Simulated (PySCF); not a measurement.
# PBE0/6-31G run of [SiH3]− (SMILES [SiH3-])

What is the vertical ionisation energy of [SiH3]− at PBE0/6-31G? 

The results are computed with PySCF 2.14.0.

6 further runs of the same task are left out: 6 set aside as unsound or not needed.

### 1 The molecule

The species is [SiH3]− (4 atoms), meant as a singlet with charge -1. SMILES: `[SiH3-]`. Geometry: relaxed at PBE0-D4/def2-TZVPD.

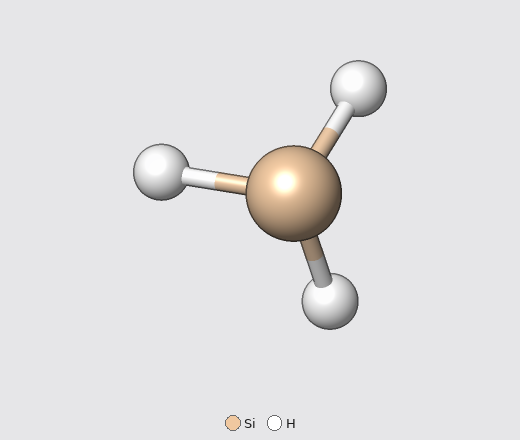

Viewed from a chosen angle; silicon light orange, hydrogen white.

### 2 The energy at PBE0/6-31G

input.py reads:

```python
# [SiH3-]
from pyscf import gto, dft

system = gto.M(
    atom='Si 0.539700 -0.050700 -0.300900; H 0.426600 0.622300 1.085900; H -0.298500 -1.283700 0.106800; H -0.667800 0.712200 -0.891800',
    spin=0,
    charge=-1,
    max_memory=1860,
    verbose=3,
    basis='6-31g',
)

ks = dft.RKS(system, xc='pbe0')
ks.conv_tol = 1e-10
ks.grids.level = 5
ks.kernel()
if not ks.converged:
    ks = ks.newton().run(ks.mo_coeff, ks.mo_occ)

etot = ks.e_tot
print(f'total energy: {etot:.8f} hartree')
```

On the command line:

```
$ OMP_NUM_THREADS=1 python input.py
```

Standard output:

```text
converged SCF energy = -291.094841141501
total energy: -291.09484114 hartree
```

Run time: 1.8 s. Hardware: 1 thread of Arm Neoverse V1, shared host; peak memory 0.18 GiB.

### 3 Doublet neutral SiH3, same level

mol.xyz reads:

```xyz
4
H3Si
Si     0.539700    -0.050700    -0.300900
H      0.426600     0.622300     1.085900
H     -0.298500    -1.283700     0.106800
H     -0.667800     0.712200    -0.891800
```

job.py reads:

```python
from pyscf import gto, dft

molecule = gto.M(
    atom='mol.xyz',
    verbose=4,
    charge=0,
    max_memory=1860,
    basis='6-31g',
    spin=1,
)

mf = dft.UKS(molecule, xc='pbe0')
mf.conv_tol = 1e-10
mf.grids.level = 5
mf.kernel()
if not mf.converged:
    mf = mf.newton().run(mf.mo_coeff, mf.mo_occ)

energy = mf.e_tot
print('E = %.10f Eh' % energy)
```

On the command line:

```
$ OMP_NUM_THREADS=1 python job.py
```

Standard output:

```text
PySCF version 2.14.0

[INPUT] num. atoms = 4
[INPUT] num. electrons = 17
[INPUT] charge = 0
[INPUT] spin (= nelec alpha-beta = 2S) = 1
[INPUT] symmetry False subgroup None
[INPUT] Mole.unit = angstrom
[INPUT] Symbol           X                Y                Z      unit          X                Y                Z       unit  Magmom
[INPUT]  1 Si     0.539700000000  -0.050700000000  -0.300900000000 AA    1.019885189428  -0.095809114515  -0.568618590882 Bohr   0.0
[INPUT]  2 H      0.426600000000   0.622300000000   1.085900000000 AA    0.806157164739   1.175976567317   2.052053598665 Bohr   0.0
[INPUT]  3 H     -0.298500000000  -1.283700000000   0.106800000000 AA   -0.564083248183  -2.425841426104   0.201822750104 Bohr   0.0
[INPUT]  4 H     -0.667800000000   0.712200000000  -0.891800000000 AA   -1.261959105985   1.345862945915  -1.685257757887 Bohr   0.0

nuclear repulsion = 15.0809836888403
number of shells = 13
number of NR pGTOs = 58
number of NR cGTOs = 19
basis = 6-31g
ecp = {}

******** <class 'pyscf.dft.uks.UKS'> ********
method = UKS
initial guess = minao
damping factor = 0
level_shift factor = 0
DIIS = <class 'pyscf.scf.diis.CDIIS'>
diis_start_cycle = 1
diis_space = 8
diis_damp = 0
SCF conv_tol = 1e-10
SCF conv_tol_grad = None
SCF max_cycles = 50
direct_scf = True
direct_scf_tol = 1e-13
number electrons alpha = 9  beta = 8
XC library pyscf.dft.libxc version 7.0.0
    S. Lehtola, C. Steigemann, M. J.T. Oliveira, and M. A.L. Marques.,  SoftwareX 7, 1–5 (2018)
XC functionals = pbe0
radial grids:
    Treutler-Ahlrichs [JCP 102, 346 (1995); DOI:10.1063/1.469408] (M4) radial grids

becke partition: Becke, JCP 88, 2547 (1988); DOI:10.1063/1.454033
pruning grids: <function nwchem_prune>
grids dens level: 5
symmetrized grids: False
atomic radii adjust function: <function treutler_atomic_radii_adjust>
small_rho_cutoff = 0
Set gradient conv threshold to 1e-05
tot grids = 114176
init E= -290.813151023876
[... the frontier-level lines of each cycle are left out ...]


cycle= 1 E= -291.031520748263  delta_E= -0.218  |g|= 0.0649  |ddm|= 1.07
cycle= 2 E= -291.034302372927  delta_E= -0.00278  |g|= 0.042  |ddm|= 0.193
cycle= 3 E= -291.036049305972  delta_E= -0.00175  |g|= 0.00502  |ddm|= 0.0754
cycle= 4 E= -291.036098635367  delta_E= -4.93e-05  |g|= 0.00123  |ddm|= 0.0161
cycle= 5 E= -291.036104153999  delta_E= -5.52e-06  |g|= 0.000253  |ddm|= 0.00612
cycle= 6 E= -291.036104346604  delta_E= -1.93e-07  |g|= 1.96e-05  |ddm|= 0.00129
cycle= 7 E= -291.03610434745  delta_E= -8.46e-10  |g|= 1.56e-06  |ddm|= 9.37e-05
cycle= 8 E= -291.036104347455  delta_E= -5.57e-12  |g|= 1.9e-07  |ddm|= 7.18e-06
Extra cycle  E= -291.036104347455  delta_E=    0  |g|= 7.35e-08  |ddm|= 7.54e-07
converged SCF energy = -291.036104347455  <S^2> = 0.75139839  2S+1 = 2.0013979
E = -291.0361043475 Eh
```

It took 2.5 s on 1 thread of Arm Neoverse V1, shared host; peak memory 0.19 GiB.

### 4 Summary of results

At PBE0/6-31G:

```
                                                              quantity          value
                                         singlet [SiH3]−: total energy  -291.09484 Eh
                                          singlet [SiH3]−: HOMO energy        0.74 eV
                                          singlet [SiH3]−: LUMO energy        7.31 eV
singlet [SiH3]−: HOMO–LUMO gap (to an unbound level, set by the basis)        6.57 eV
                                    doublet neutral SiH3: total energy  -291.03610 Eh
                                   doublet neutral SiH3: dipole moment         0.88 D
              doublet neutral SiH3: HOMO energy (highest over α and β)       -7.65 eV
               doublet neutral SiH3: LUMO energy (lowest over α and β)       -3.79 eV
                                            doublet neutral SiH3: ⟨S²⟩          0.751
                   vertical detachment energy (to the doublet neutral)       1.598 eV
```

**Reading.** The vertical ionisation energy comes to 1.60 eV (37 kcal/mol). −ε(HOMO) before ionisation, -0.74 eV, is 2.34 eV below this ionisation energy. The HOMO (singlet [SiH3]−) lies at positive energy, 0.74 eV; only total energies tell whether the electron is bound. Mulliken charges (doublet neutral SiH3) run from -0.07 on H2 to +0.22 on Si1; they depend strongly on the basis.
